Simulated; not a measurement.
# Where the states of a ZnAg(100) film live

A slab of ZnAg (space group Pm3̄m) with (100) faces that both end in Zn, which leaves the slab with another make-up than the crystal, 7 atomic planes thick (a = 3.156 Å in the plane). The left map weighs each state by its share in the outer layers of one face and the vacuum above them, the right one by its share in a slice in the middle. Taken from an LDA calculation by the program (a plane-wave cutoff of 420 eV and 12 × 12 × 1 k-points). Zero is the Fermi level.

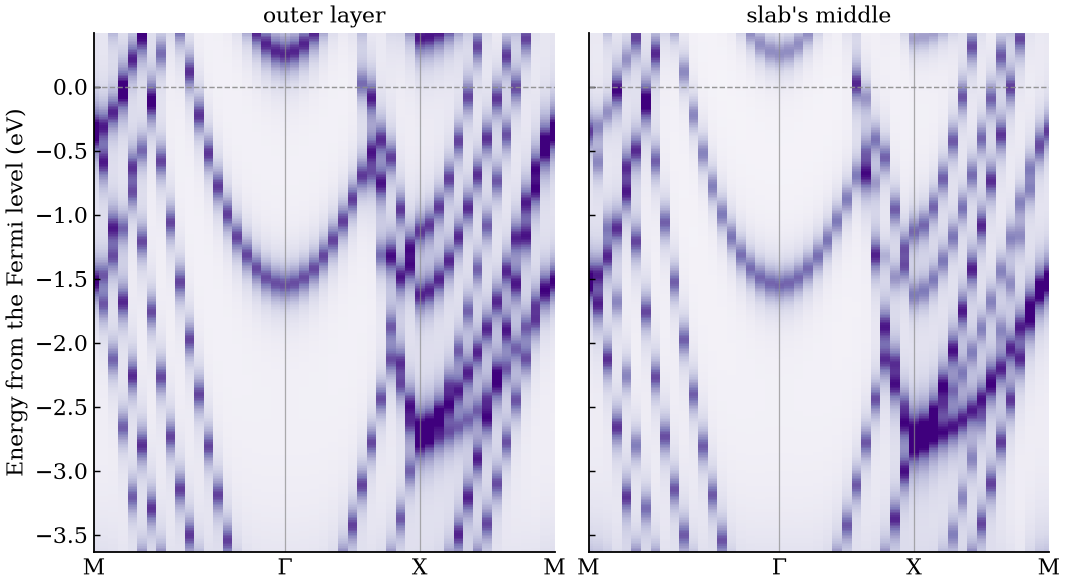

Some levels at the labelled points lean to the surface, such as the one at 0.38 eV at X with 79 % in the outer regions and 18 % in the middle one.

```
point  energy (eV)  weight in the two outer regions (%)  weight in the middle region (%)
    X         0.38                                   79                               18
    Γ         0.26                                   75                               23
    M        −0.35                                   72                               22
    X        −2.65                                   72                               23
```

In a film of 7 planes a surface state's tails reach the middle, and a standing wave with a node there has little weight in it, so the two are hard to tell apart. For comparison, half of all levels shown have more than 61 % of their weight in the outer regions and more than 34 % in the middle one.

For this picture levels are drawn 180 meV wide (full width at half height), and joined by number between the computed points, so a crossing can look like a narrow gap; dark means much weight. Each panel has its own colour scale. Whether ZnAg takes this crystal structure at room conditions isn't tested here. Spin–orbit coupling is left out.

Cost of the run (SCF, states at listed k-points, fields at the nuclei and DOS, LDA, Zn4Ag3, 7 atoms, k-mesh 12×12×1, cutoff 420 eV): 35 s of wall time on 2 threads of Arm Neoverse V1, shared host.
